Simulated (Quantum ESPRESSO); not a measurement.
# BaO (Fm-3m): potentials for phonons

Wanted: the same phonon run on BaO (Fm-3m) at several levels.

Calculated with Quantum ESPRESSO 7.5; DFT LDA, scalar-relativistic, plane waves, PseudoDojo norm-conserving pseudopotentials.

The database entry behind the starting cell differs from later determinations by our own check (about 0.7 % short), so it need not match the best structure at ambient conditions.

**1. Starting point**

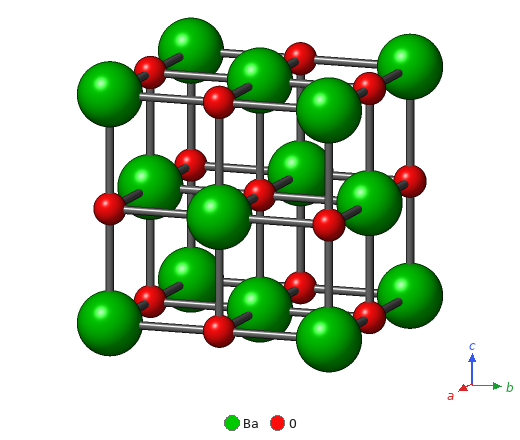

The cell as given, slightly off an axis (barium green, oxygen red). This picture shows the conventional cell, with its axes. Some periodic images of atoms are drawn too.

Structure file:

```cif
data_structure
_symmetry_space_group_name_H-M 'Fm-3m'
_symmetry_Int_Tables_number 225
_cell_length_a 5.5000
_cell_length_b 5.5000
_cell_length_c 5.5000
_cell_angle_alpha 90.000
_cell_angle_beta 90.000
_cell_angle_gamma 90.000
_cell_volume 166.38
loop_
_atom_site_label
_atom_site_type_symbol
_atom_site_symmetry_multiplicity
_atom_site_Wyckoff_symbol
_atom_site_fract_x
_atom_site_fract_y
_atom_site_fract_z
_atom_site_occupancy
Ba1 Ba 4 a 0.00000 0.00000 0.00000 1
O1 O 4 b 0.00000 0.50000 0.00000 1
```

**2. A probe with smearing**

Before anything dear is run, a loose run with smearing shows whether this is a metal and how far the cell is from rest.

File probe.in:

```
&control
   calculation = 'scf'
   prefix = 'x'
   outdir = './tmp'
   pseudo_dir = './pseudo'
   tprnfor = .true.
   tstress = .true.
   verbosity = 'high'
/
&system
   ibrav = 2
   celldm(1) = 10.39349369
   nat = 2
   ntyp = 2
   ecutwfc = 84.0
   occupations = 'smearing'
   smearing = 'gaussian'
   degauss = 0.01
/
&electrons
   conv_thr = 1.0d-07
   mixing_beta = 0.7
   electron_maxstep = 100
/
ATOMIC_SPECIES
 Ba    137.3270  Ba.upf
 O      15.9990  O.upf
ATOMIC_POSITIONS crystal
 Ba     0.000000000   0.000000000   0.000000000
 O      0.500000000   0.500000000   0.500000000
K_POINTS automatic
 6 6 6 0 0 0
```

On the command line:

```
$ OMP_NUM_THREADS=1 mpirun -n 4 pw.x -nk 4 -in probe.in > probe.out
```

Log:

```text
[banners, grids, parts of the stress and lines that vanish by symmetry left out]
Program PWSCF v.7.5
     bravais-lattice index     =            2
     lattice parameter (alat)  =      10.3935  a.u.
[...]
kinetic-energy cutoff     =      84.0000  Ry
     charge density cutoff     =     336.0000  Ry
     scf convergence threshold =      1.0E-07
[...]
Exchange-correlation= SLA  PW   NOGX NOGC
                           (   1   4   0   0   0   0   0)
[...]
48 Sym. Ops., with inversion, found
[...]
(     0          1          0      )
                  (     0          0          1      )
[...]
(  0.0000000  1.0000000  0.0000000 )
                  (  0.0000000  0.0000000  1.0000000 )
[...]
(     1          0         -1      )
                  (     0          0         -1      )
[...]
(  0.0000000 -1.0000000  0.0000000 )
[...]
(     0          1         -1      )
                  (     0          1          0      )
[...]
( -1.0000000  0.0000000  0.0000000 )
                  (  0.0000000  1.0000000  0.0000000 )
[...]
number of k points=    16  Gaussian smearing, width (Ry)=  0.0100
[...]
End of self-consistent calculation
[...]
the Fermi energy is     9.4584 ev
!    total energy              =     -89.57492054 Ry
[...]
convergence has been achieved in  10 iterations
[...]
atom    1 type  1   force =     0.00000000    0.00000000   -0.00000000
     atom    2 type  2   force =     0.00000000   -0.00000000    0.00000000
[...]
Total force =     0.000000     Total SCF correction =     0.000000
[...]
total   stress  (Ry/bohr**3)                   (kbar)     P=      -21.34
[...]
XML data file, charge density, pseudopotentials, collected wavefunctions

   JOB DONE.
```

Elapsed: 4.3 s, on 4 MPI ranks of Arm Neoverse V1, shared host; 17 s of CPU time.

This step gave:

```
volume per atom   : 20.80 Å³
pressure          : -2.134 GPa
gap on the k-mesh : 1.800 eV
```

A gap of 1.8 eV opens on this mesh, so the crystal is taken as an insulator; the start stands at -2.1 GPa.

**3. Relaxation**

The harmonic expansion starts where the forces on the atoms vanish, and stress shifts the frequencies, so cell and atoms are relaxed with tight thresholds.

File relax.in:

```
&control
   calculation = 'vc-relax'
   prefix = 'x'
   outdir = './tmp'
   pseudo_dir = './pseudo'
   tprnfor = .true.
   tstress = .true.
   forc_conv_thr = 2.0d-05
   etot_conv_thr = 1.0d-07
   nstep = 40
/
&system
   ibrav = 2
   celldm(1) = 10.39349369
   nat = 2
   ntyp = 2
   ecutwfc = 84.0
   occupations = 'fixed'
   nbnd = 10
/
&electrons
   conv_thr = 1.0d-11
   mixing_beta = 0.7
   electron_maxstep = 100
/
&ions
/
&cell
   press_conv_thr = 0.2
/
ATOMIC_SPECIES
 Ba    137.3270  Ba.upf
 O      15.9990  O.upf
ATOMIC_POSITIONS crystal
 Ba     0.000000000   0.000000000   0.000000000
 O      0.500000000   0.500000000   0.500000000
K_POINTS automatic
 10 10 10 0 0 0
```

On the command line:

```
$ OMP_NUM_THREADS=1 mpirun -n 4 pw.x -nk 4 -in relax.in > relax.out
```

Log:

```text
[banners, grids, parts of the stress and lines that vanish by symmetry left out]
[banner, memory and clock lines left out]
Program PWSCF v.7.5

[...]
kinetic-energy cutoff     =      84.0000  Ry
     charge density cutoff     =     336.0000  Ry
     scf convergence threshold =      1.0E-11
[...]
energy convergence thresh.=      1.0E-07
     force convergence thresh. =      2.0E-05
     press convergence thresh. =      2.0E-01
     Exchange-correlation= SLA  PW   NOGX NOGC
                           (   1   4   0   0   0   0   0)
[...]
48 Sym. Ops., with inversion, found
[...]
number of k points=    47
[...]
End of self-consistent calculation
[...]
highest occupied, lowest unoccupied level (ev):     8.5706   10.3717
!    total energy              =     -89.57492924 Ry
[...]
convergence has been achieved in  15 iterations
[...]
atom    1 type  1   force =    -0.00000000   -0.00000000   -0.00000000
     atom    2 type  2   force =     0.00000000    0.00000000    0.00000000
     Total force =     0.000000     Total SCF correction =     0.000000
[...]
total   stress  (Ry/bohr**3)                   (kbar)     P=      -21.21
[...]
number of bfgs steps    =   0
[...]
CELL_PARAMETERS (alat= 10.39349369)
[...]
ATOMIC_POSITIONS (crystal)
Ba               0.0000000000       -0.0000000000        0.0000000000
O                0.5000000000        0.5000000000        0.5000000000
[...]
New effective cutoffs (rho, wfc):  337.19   84.61
[...]
End of self-consistent calculation
[...]
highest occupied, lowest unoccupied level (ev):     8.7269   10.4864
!    total energy              =     -89.57527973 Ry
[...]
convergence has been achieved in   7 iterations
[...]
atom    1 type  1   force =     0.00000000    0.00000000   -0.00000000
     atom    2 type  2   force =     0.00000000   -0.00000000   -0.00000000
     Total force =     0.000000     Total SCF correction =     0.000000
[...]
total   stress  (Ry/bohr**3)                   (kbar)     P=      -12.81
[...]
number of bfgs steps    =   1
[...]
CELL_PARAMETERS (alat= 10.39349369)
[...]
ATOMIC_POSITIONS (crystal)
Ba              -0.0000000000        0.0000000000        0.0000000000
O                0.5000000000        0.5000000000        0.5000000000
[...]
New effective cutoffs (rho, wfc):  340.87   85.53
[...]
End of self-consistent calculation
[...]
highest occupied, lowest unoccupied level (ev):     8.9663   10.6606
!    total energy              =     -89.57546809 Ry
[...]
convergence has been achieved in   8 iterations
[...]
atom    1 type  1   force =     0.00000000    0.00000000    0.00000000
     atom    2 type  2   force =    -0.00000000   -0.00000000    0.00000000
     Total force =     0.000000     Total SCF correction =     0.000000
[...]
total   stress  (Ry/bohr**3)                   (kbar)     P=        0.65
[...]
number of bfgs steps    =   2
[...]
CELL_PARAMETERS (alat= 10.39349369)
[...]
ATOMIC_POSITIONS (crystal)
[...]
New effective cutoffs (rho, wfc):  340.69   85.48
[...]
End of self-consistent calculation
[...]
highest occupied, lowest unoccupied level (ev):     8.9547   10.6522
!    total energy              =     -89.57546856 Ry
[...]
convergence has been achieved in   7 iterations
[...]
atom    1 type  1   force =     0.00000000    0.00000000    0.00000000
     atom    2 type  2   force =    -0.00000000   -0.00000000   -0.00000000
     Total force =     0.000000     Total SCF correction =     0.000000
[...]
total   stress  (Ry/bohr**3)                   (kbar)     P=       -0.02
[...]
number of bfgs steps    =   3
[...]
small trust_radius: resetting bfgs history
[...]
CELL_PARAMETERS (alat= 10.39349369)
[...]
ATOMIC_POSITIONS (crystal)
[...]
New effective cutoffs (rho, wfc):  340.69   85.48
[...]
End of self-consistent calculation
[...]
highest occupied, lowest unoccupied level (ev):     8.9548   10.6523
!    total energy              =     -89.57546856 Ry
[...]
convergence has been achieved in   3 iterations
[...]
atom    1 type  1   force =     0.00000000    0.00000000    0.00000000
     atom    2 type  2   force =    -0.00000000   -0.00000000   -0.00000000
     Total force =     0.000000     Total SCF correction =     0.000000
[...]
total   stress  (Ry/bohr**3)                   (kbar)     P=       -0.01
[...]
bfgs converged in   5 scf cycles and   4 bfgs steps
[...]
End of BFGS Geometry Optimization
     Final enthalpy           =     -89.5754685556 Ry
     File ./tmp/x.bfgs deleted, as requested
[...]
CELL_PARAMETERS (alat= 10.39349369)
[...]
ATOMIC_POSITIONS (crystal)
Ba              -0.0000000000        0.0000000000       -0.0000000000
O                0.5000000000        0.5000000000        0.5000000000
[...]
Final scf calculation at the relaxed structure.
[...]
kinetic-energy cutoff     =      84.0000  Ry
     charge density cutoff     =     336.0000  Ry
     scf convergence threshold =      1.0E-13
[...]
press convergence thresh. =      2.0E-01
     Exchange-correlation= SLA  PW   NOGX NOGC
                           (   1   4   0   0   0   0   0)
[...]
48 Sym. Ops., with inversion, found
[...]
number of k points=    47
[...]
c_bands:  1 eigenvalues not converged
     c_bands:  1 eigenvalues not converged
     c_bands:  1 eigenvalues not converged
[...]
End of self-consistent calculation
[...]
highest occupied, lowest unoccupied level (ev):     8.9548   10.6523
!    total energy              =     -89.57546164 Ry
[...]
convergence has been achieved in  16 iterations
[...]
atom    1 type  1   force =    -0.00000000   -0.00000000   -0.00000000
     atom    2 type  2   force =     0.00000000    0.00000000   -0.00000000
     Total force =     0.000000     Total SCF correction =     0.000000
[...]
total   stress  (Ry/bohr**3)                   (kbar)     P=       -0.09
[...]
XML data file, charge density, pseudopotentials, collected wavefunctions
```

Wall time 54 s (4 MPI ranks); 3.6 min of CPU time.

Step by step:

| step | energy less that of the first step (eV) | largest force (eV/Å) | pressure (GPa) | volume (Å³) |
| --- | --- | --- | --- | --- |
| 1 | 0.0000 | 0.0000 | -2.12 | 41.59 |
| 2 | -0.0048 | 0.0000 | -1.28 | 41.15 |
| 3 | -0.0073 | 0.0000 | 0.07 | 40.48 |
| 4 | -0.0073 | 0.0000 | 0.00 | 40.51 |
| 5 | -0.0073 | 0.0000 | 0.00 | 40.51 |
| 6 | -0.0072 | 0.0000 | -0.01 | 40.51 |

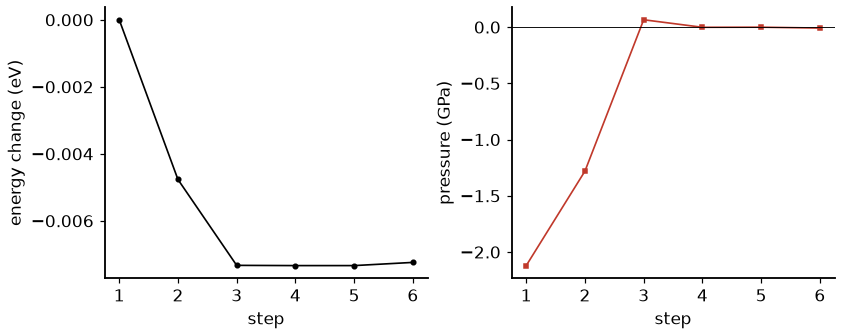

Energy and pressure along the relaxation.

| conventional cell, symmetrised | before | after | change |
| --- | --- | --- | --- |
| a (Å) | 5.500 | 5.452 | -0.9 % |
| b (Å) | 5.500 | 5.452 | -0.9 % |
| c (Å) | 5.500 | 5.452 | -0.9 % |
| volume (Å³/atom) | 20.80 | 20.26 | -2.6 % |

The relaxed structure:

```
Ba O
1.0
    -2.72596    0.00000    2.72596
     0.00000    2.72596    2.72596
    -2.72596    2.72596    0.00000
Ba O
1 1
Direct
  0.00000 0.00000 0.00000
  0.50000 0.50000 0.50000
```

The last row of the table of steps is pw.x's closing run on a basis chosen anew for the final cell, so its energy can jump.

Numbers from this step:

| Quantity | Value |
| --- | --- |
| volume per atom | 20.26 Å³ |
| pressure | -0.009 GPa |
| gap on the k-mesh | 1.697 eV |

The volume changes by -2.6 % from the cell with which this run began.

**4. Self-consistent run for the response**

Perturbation theory inherits every error of the wavefunctions, so the threshold is set near the limit of the arithmetic. With a gap, occupations are fixed, which also allows the response to an electric field.

File scf.in:

```
&control
   calculation = 'scf'
   prefix = 'x'
   outdir = './tmp'
   pseudo_dir = './pseudo'
   tprnfor = .true.
   tstress = .true.
/
&system
   ibrav = 2
   celldm(1) = 10.30262892
   nat = 2
   ntyp = 2
   ecutwfc = 84.0
   occupations = 'fixed'
   nbnd = 10
/
&electrons
   conv_thr = 1.0d-12
   mixing_beta = 0.7
   electron_maxstep = 100
/
ATOMIC_SPECIES
 Ba    137.3270  Ba.upf
 O      15.9990  O.upf
ATOMIC_POSITIONS crystal
 Ba     0.000000000   0.000000000   0.000000000
 O      0.500000000   0.500000000   0.500000000
K_POINTS automatic
 12 12 12 0 0 0
```

On the command line:

```
$ OMP_NUM_THREADS=1 mpirun -n 4 pw.x -nk 4 -in scf.in > scf.out
```

Log:

```text
[banners, grids, parts of the stress and lines that vanish by symmetry left out]
[banner, memory and clock lines left out]
Program PWSCF v.7.5

[...]
kinetic-energy cutoff     =      84.0000  Ry
     charge density cutoff     =     336.0000  Ry
     scf convergence threshold =      1.0E-12
[...]
Exchange-correlation= SLA  PW   NOGX NOGC
                           (   1   4   0   0   0   0   0)
[...]
48 Sym. Ops., with inversion, found
[...]
number of k points=    72
[...]
End of self-consistent calculation
[...]
highest occupied, lowest unoccupied level (ev):     8.9548   10.6523
!    total energy              =     -89.57546165 Ry
[...]
convergence has been achieved in  18 iterations
[...]
atom    1 type  1   force =     0.00000000   -0.00000000    0.00000000
     atom    2 type  2   force =     0.00000000    0.00000000   -0.00000000
     Total force =     0.000000     Total SCF correction =     0.000000
[...]
total   stress  (Ry/bohr**3)                   (kbar)     P=       -0.09
[...]
XML data file, charge density, pseudopotentials, collected wavefunctions
```

Elapsed: 23 s, on 4 MPI ranks; 91 s of CPU time.

The cell stands at -0.009 GPa, close enough for phonons.

(Part 1 of 3 ends here.)

[Host names and launcher messages were left out of these logs when they were recorded.]

[Logs are printed without paths, hosts, clocks, repeated set-up lines and the standing remarks that a program may print on its own settings, such as how far it seeks lower states.]

[Hosts, paths, dates, database ids (printed as entryN), source tags and the programs' standing remarks are cut or masked in the printed files.]
